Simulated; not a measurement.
# CH₅BFN: a spread of methods and bases

Aim: run CH₅BFN under a spread of inputs, and see what each costs and gives.

The runs use an electronic-structure code, Gaussian basis; the settings change from run to run.

## 1. The molecule

An earlier PBE0-D4 in a triple-zeta def2 set relaxation fixed the geometry.

9 atoms, charge 0, spin multiplicity 1.

Atoms are counted from 1 here; the program's logs count them from 0.

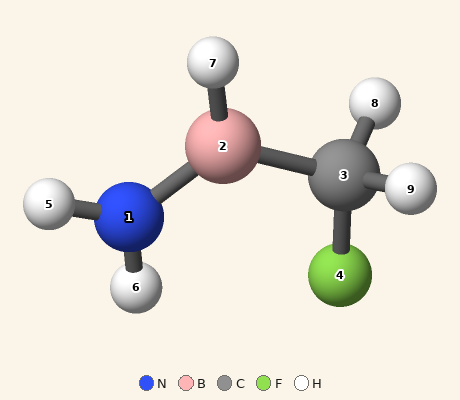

The structure; nitrogen blue, boron pink, carbon grey, fluorine green, hydrogen white; atoms are numbered from 1 in the order of the file.

## 2. B97M-V/6-31++G**

Options: charge -1, multiplicity 2, atoms shaken by 0.08 Å.

in.yaml

```yaml
crystal:
  periodic: [false, false, false]
  atoms:
    - {symbol: N, position_ang: [-0.569636, 0.901281, -0.741886]}
    - {symbol: B, position_ang: [0.377143, 0.537200, -0.233858]}
    - {symbol: C, position_ang: [0.358502, -0.889011, 0.628288]}
    - {symbol: F, position_ang: [-0.967541, -1.363974, 0.540509]}
    - {symbol: H, position_ang: [-0.605215, 1.633384, -1.472556]}
    - {symbol: H, position_ang: [-1.551174, 0.441023, -0.965646]}
    - {symbol: H, position_ang: [1.568903, 1.103916, -0.147152]}
    - {symbol: H, position_ang: [0.965144, -1.627710, 0.406317]}
    - {symbol: H, position_ang: [0.546798, -0.678026, 1.779183]}
basis:
  gaussian: {orbitals: "6-31++G**"}
total_charge: -1
magnetization: {spin_polarized: true, initial_magnetization: 1}
hamiltonian: {xc: {name: B97M-V}}
output: {forces: true}
```

On the command line:

```
$ dft run in.yaml --threads 2 --pin off --events-out ev --progress --plain --max-ram 4352MiB
```

The log of the run, cut to the lines that bear on the results:

```text
Functional definition: B97M-V
  name "B97M-V"
  cite "Mardirossian & Head-Gordon, J. Chem. Phys. 142, 074111 (2015) doi:10.1063/1.4907719"
  cite "Becke, J. Chem. Phys. 107, 8554 (1997) doi:10.1063/1.475007"
  cite "Vydrov & Van Voorhis, J. Chem. Phys. 133, 244103 (2010) doi:10.1063/1.3521275"
  # Of w^i u^j: cxij and so on, Table III.
[...]
  gx(w, u) = cx00 + cx01*u + cx02*u^2 + (cx10 + cx11*u)*w
  gss(w, u) = css00 + css02*u^2 + css10*w + (css32*w^3 + css42*w^4)*u^2
  gos(w, u) = cos00 + cos01*u + cos03*u^3 + cos10*w + cos32*w^3*u^2
[...]
      + integral(e_c_pw_mod_opposite_spin*gos(b97_w_opposite, b97_u_opposite)) + vv10(b, c)
1035 factors; their error is unknown
[...]
mean field -5998.29759394 eV, -220.4333707852 hartree, gradient 4.3e-5 eV, S^2 0.752339; 3 other end points of the search recorded, 0 dependent functions left out
[...]
reference -5998.29765530 eV, -220.4333730400 hartree; 17, 16 occupied and 89, 90 virtual orbitals, 1035 factors
Total energy: -5998.29765530 eV, -220.4333730400 hartree
Atom 0 at    -0.569636     0.901281    -0.741886 Å, force   -21.142401     7.185676   -12.869980 eV/Å
Atom 1 at     0.377143     0.537200    -0.233858 Å, force    20.207728    -8.665635    11.639316 eV/Å
Atom 2 at     0.358502    -0.889011     0.628288 Å, force    -2.956331     5.766912     2.894209 eV/Å
Atom 3 at    -0.967541    -1.363974     0.540509 Å, force    -0.367382    -0.652063     0.137959 eV/Å
Atom 4 at    -0.605215     1.633384    -1.472556 Å, force     0.329588     0.331756     0.719247 eV/Å
Atom 5 at    -1.551174     0.441023    -0.965646 Å, force     2.719469     0.500601     1.431932 eV/Å
Atom 6 at     1.568903     1.103916    -0.147152 Å, force    -1.642260    -0.441580    -0.430452 eV/Å
Atom 7 at     0.965144    -1.627710     0.406317 Å, force     3.200672    -3.786961    -1.563390 eV/Å
Atom 8 at     0.546798    -0.678026     1.779183 Å, force    -0.349084    -0.238707    -1.958839 eV/Å
Dipole moment:     0.036541    -0.416905     0.382106 e Å
```

It took 63 s on 2 threads of Arm Neoverse V1, shared host; peak memory 0.4 GiB.

Largest force 25.773 eV/Å, ⟨S²⟩ 0.752.

## 3. SVWN5/pcseg-2

in.yaml

```yaml
crystal:
  periodic: [false, false, false]
  atoms:
    - {symbol: N, position_ang: [-0.610782, 0.911726, -0.880553]}
    - {symbol: B, position_ang: [0.461967, 0.438533, -0.148352]}
    - {symbol: C, position_ang: [0.295685, -0.866155, 0.713084]}
    - {symbol: F, position_ang: [-0.990557, -1.405981, 0.617997]}
    - {symbol: H, position_ang: [-0.581079, 1.736622, -1.452864]}
    - {symbol: H, position_ang: [-1.499585, 0.437189, -0.874353]}
    - {symbol: H, position_ang: [1.512306, 1.015731, -0.167145]}
    - {symbol: H, position_ang: [1.005023, -1.642954, 0.400807]}
    - {symbol: H, position_ang: [0.495623, -0.671112, 1.774279]}
basis:
  gaussian: {orbitals: pcseg-2}
hamiltonian: {xc: {name: SVWN5}}
output: {forces: true}
```

Same command.

The log of the run, cut to the lines that bear on the results:

```text
Functional definition: SVWN5
  name "SVWN5"
  cite "Dirac, Proc. Camb. Phil. Soc. 26, 376 (1930) doi:10.1017/S0305004100016108"
  cite "Slater, Phys. Rev. 81, 385 (1951) doi:10.1103/PhysRev.81.385"
  cite "Vosko, Wilk & Nusair, Can. J. Phys. 58, 1200 (1980) doi:10.1139/p80-159"
[...]
905 factors; their error is unknown
[...]
mean field -5957.64923101 eV, -218.9395709998 hartree, gradient 2.4e-5 eV, S^2 0.000000; 0 other end points of the search recorded, 0 dependent functions left out
[...]
reference -5957.64927446 eV, -218.9395725968 hartree; 16, 16 occupied and 174, 174 virtual orbitals, 905 factors
Total energy: -5957.64927446 eV, -218.9395725968 hartree
Atom 0 at    -0.610782     0.911726    -0.880553 Å, force     0.548984    -0.241704     0.374049 eV/Å
Atom 1 at     0.461967     0.438533    -0.148352 Å, force    -0.261607    -0.258999     0.087789 eV/Å
Atom 2 at     0.295685    -0.866155     0.713084 Å, force    -0.380381     0.379838    -0.409816 eV/Å
Atom 3 at    -0.990557    -1.405981     0.617997 Å, force     0.041490     0.075045    -0.037610 eV/Å
Atom 4 at    -0.581079     1.736622    -1.452864 Å, force     0.032611     0.401837    -0.272280 eV/Å
Atom 5 at    -1.499585     0.437189    -0.874353 Å, force    -0.453362    -0.300162     0.044324 eV/Å
Atom 6 at     1.512306     1.015731    -0.167145 Å, force     0.158222     0.094493    -0.008561 eV/Å
Atom 7 at     1.005023    -1.642954     0.400807 Å, force     0.229870    -0.214063    -0.084819 eV/Å
Atom 8 at     0.495623    -0.671112     1.774279 Å, force     0.084172     0.063715     0.306926 eV/Å
Dipole moment:     0.029866     0.255666    -0.169701 e Å
```

It took 1.6 s on 2 threads of Arm Neoverse V1, shared host; peak memory 0.36 GiB.

Largest force 0.707 eV/Å, dipole 1.48 D.

## 4. RPBE/aug-cc-pVDZ

Set apart from the defaults: density fitting with def2-universal-jkfit, D3(BJ) with three-body dispersion, high accuracy.

in.yaml, as its differences from that of step 3:

```diff
@@ -13,4 +13,5 @@
 basis:
-  gaussian: {orbitals: pcseg-2}
-hamiltonian: {xc: {name: SVWN5}}
+  gaussian: {orbitals: aug-cc-pVDZ, fitting: {mean_field: def2-universal-jkfit}}
+hamiltonian: {xc: {name: RPBE}, dispersion: d3bjatm}
+accuracy: high
 output: {forces: true}
```

Launched as before.

The log of the run, cut to the lines that bear on the results:

```text
Functional definition: RPBE
  name "RPBE"
  cite "Hammer, Hansen & Nørskov, Phys. Rev. B 59, 7413 (1999) doi:10.1103/PhysRevB.59.7413"
  cite "Perdew, Burke & Ernzerhof, Phys. Rev. Lett. 77, 3865 (1996) doi:10.1103/PhysRevLett.77.3865"
[...]
394 factors; integrals over basis functions are off by at most 2.5e-1 eV
[...]
mean field -6003.39155859 eV, -220.6205705334 hartree, gradient 7.4e-8 eV, S^2 0.000000; 0 other end points of the search recorded, 0 dependent functions left out
[...]
reference -6003.39156804 eV, -220.6205708805 hartree; 16, 16 occupied and 121, 121 virtual orbitals, 394 factors
Total energy: -6004.04652478 eV, -220.6446400969 hartree
Atom 0 at    -0.610782     0.911726    -0.880553 Å, force    -0.145706     0.093227    -0.120256 eV/Å
Atom 1 at     0.461967     0.438533    -0.148352 Å, force     0.389652    -0.171692     0.267298 eV/Å
Atom 2 at     0.295685    -0.866155     0.713084 Å, force     0.655204     0.502416    -0.112469 eV/Å
Atom 3 at    -0.990557    -1.405981     0.617997 Å, force    -1.144557    -0.517534    -0.058237 eV/Å
Atom 4 at    -0.581079     1.736622    -1.452864 Å, force     0.013079     0.431249    -0.300334 eV/Å
Atom 5 at    -1.499585     0.437189    -0.874353 Å, force    -0.462511    -0.242535     0.000165 eV/Å
Atom 6 at     1.512306     1.015731    -0.167145 Å, force     0.271394     0.156495    -0.010478 eV/Å
Atom 7 at     1.005023    -1.642954     0.400807 Å, force     0.322167    -0.336412    -0.130050 eV/Å
Atom 8 at     0.495623    -0.671112     1.774279 Å, force     0.101277     0.084786     0.464360 eV/Å
Dipole moment:     0.020070     0.248150    -0.168025 e Å
```

Wall time 4.4 s (2 threads of Arm Neoverse V1, shared host); peak memory 0.36 GiB.

Largest force 1.257 eV/Å, dipole 1.44 D.

## 5. PBEsol/def2-mTZVPP

Set apart from the defaults: unrestricted orbitals, atoms shaken by 0.15 Å, finite nuclei, D3(BJ) dispersion.

in.yaml

```yaml
crystal:
  periodic: [false, false, false]
  atoms:
    - {symbol: N, position_ang: [-0.269440, 1.023712, -0.890266]}
    - {symbol: B, position_ang: [0.570762, 0.296622, -0.157987]}
    - {symbol: C, position_ang: [0.145671, -1.036466, 0.632094]}
    - {symbol: F, position_ang: [-0.970358, -1.579978, 0.918168]}
    - {symbol: H, position_ang: [-0.689363, 1.722762, -1.573805]}
    - {symbol: H, position_ang: [-1.401908, 0.393004, -0.744045]}
    - {symbol: H, position_ang: [1.277297, 0.792546, -0.141326]}
    - {symbol: H, position_ang: [1.050293, -1.772610, 0.332711]}
    - {symbol: H, position_ang: [0.552341, -0.633270, 1.594978]}
basis:
  gaussian: {orbitals: def2-mTZVPP, nuclear_model: gaussian}
magnetization: {spin_polarized: true, initial_magnetization: 0}
hamiltonian: {xc: {name: PBEsol}, dispersion: d3bj}
output: {forces: true}
```

The command is unchanged.

The log of the run, cut to the lines that bear on the results:

```text
Functional definition: PBEsol
  name "PBEsol"
  cite "Perdew et al., Phys. Rev. Lett. 100, 136406 (2008) doi:10.1103/PhysRevLett.100.136406"
  cite "Perdew, Burke & Ernzerhof, Phys. Rev. Lett. 77, 3865 (1996) doi:10.1103/PhysRevLett.77.3865"
  parent pbesol
[...]
954 factors; their error is unknown
[...]
mean field -5970.28877642 eV, -219.4040657263 hartree, gradient 2.4e-5 eV, S^2 0.000000; 0 other end points of the search recorded, 0 dependent functions left out
[...]
reference -5970.28881163 eV, -219.4040670202 hartree; 16, 16 occupied and 95, 95 virtual orbitals, 954 factors
Total energy: -5970.33304466 eV, -219.4056925541 hartree
Atom 0 at    -0.269440     1.023712    -0.890266 Å, force    -9.745380    -1.015446    -2.270166 eV/Å
Atom 1 at     0.570762     0.296622    -0.157987 Å, force   -15.477250   -10.811661    -0.207482 eV/Å
Atom 2 at     0.145671    -1.036466     0.632094 Å, force     8.054514     2.186137     0.001052 eV/Å
Atom 3 at    -0.970358    -1.579978     0.918168 Å, force    -4.549126    -1.762291    -0.367491 eV/Å
Atom 4 at    -0.689363     1.722762    -1.573805 Å, force     1.967482    -0.622697     1.282409 eV/Å
Atom 5 at    -1.401908     0.393004    -0.744045 Å, force     3.528488     2.154258    -0.785769 eV/Å
Atom 6 at     1.277297     0.792546    -0.141326 Å, force    17.772143     9.574646     1.460920 eV/Å
Atom 7 at     1.050293    -1.772610     0.332711 Å, force    -1.856645     0.595833     0.499707 eV/Å
Atom 8 at     0.552341    -0.633270     1.594978 Å, force     0.305774    -0.298779     0.386820 eV/Å
Dipole moment:    -0.107243     0.244357    -0.239156 e Å
```

Wall time 2.5 s (2 threads of Arm Neoverse V1, shared host); peak memory 0.36 GiB.

Largest force 20.240 eV/Å, dipole 1.72 D, ⟨S²⟩ 0.000.

## 6. PBEsol/def2-SVP

Options: charge +1, multiplicity 2, atoms shaken by 0.15 Å.

in.yaml

```yaml
crystal:
  periodic: [false, false, false]
  atoms:
    - {symbol: N, position_ang: [-0.411113, 0.771128, -0.957073]}
    - {symbol: B, position_ang: [0.307505, 0.694419, -0.130110]}
    - {symbol: C, position_ang: [0.536761, -0.750581, 0.545521]}
    - {symbol: F, position_ang: [-1.176415, -1.231107, 0.267518]}
    - {symbol: H, position_ang: [-0.633804, 1.482665, -1.568122]}
    - {symbol: H, position_ang: [-1.570748, 0.553059, -1.162556]}
    - {symbol: H, position_ang: [1.624695, 0.947519, -0.057443]}
    - {symbol: H, position_ang: [1.280592, -1.805372, 0.234840]}
    - {symbol: H, position_ang: [0.544487, -0.812857, 1.478695]}
basis:
  gaussian: {orbitals: def2-SVP}
total_charge: 1
magnetization: {spin_polarized: true, initial_magnetization: 1}
hamiltonian: {xc: {name: PBEsol}}
```

Launched as before.

The log of the run:

```text
Functional definition: PBEsol
  name "PBEsol"
  cite "Perdew et al., Phys. Rev. Lett. 100, 136406 (2008) doi:10.1103/PhysRevLett.100.136406"
  cite "Perdew, Burke & Ernzerhof, Phys. Rev. Lett. 77, 3865 (1996) doi:10.1103/PhysRevLett.77.3865"
  parent pbesol
  exchange = pbesol_x
  correlation = pbesol_c
922 factors; their error is unknown
mean field evaluation 1: about -5928.5537 eV, gradient 7.4e1 eV
mean field evaluation 2: about -5678.3360 eV, gradient 1.8e2 eV
mean field evaluation 4: about -5949.7779 eV, gradient 1.5e1 eV
mean field evaluation 8: about -5951.4289 eV, gradient 7.2e-1 eV
mean field evaluation 16: about -5951.3937 eV, gradient 1.1e-2 eV
mean field evaluation 32: about -5950.5404 eV, gradient 4.6e0 eV
mean field -5951.39369101 eV, -218.7096841451 hartree, gradient 3.0e-5 eV, S^2 0.753883; 4 other end points of the search recorded, 0 dependent functions left out
reference -5951.39371998 eV, -218.7096852097 hartree; 16, 15 occupied and 65, 66 virtual orbitals, 922 factors
Total energy: -5951.39371998 eV, -218.7096852097 hartree
```

It took 2.6 s on 2 threads of Arm Neoverse V1, shared host; peak memory 0.36 GiB.

⟨S²⟩ 0.754.

(Part 1 of 2 ends here.)
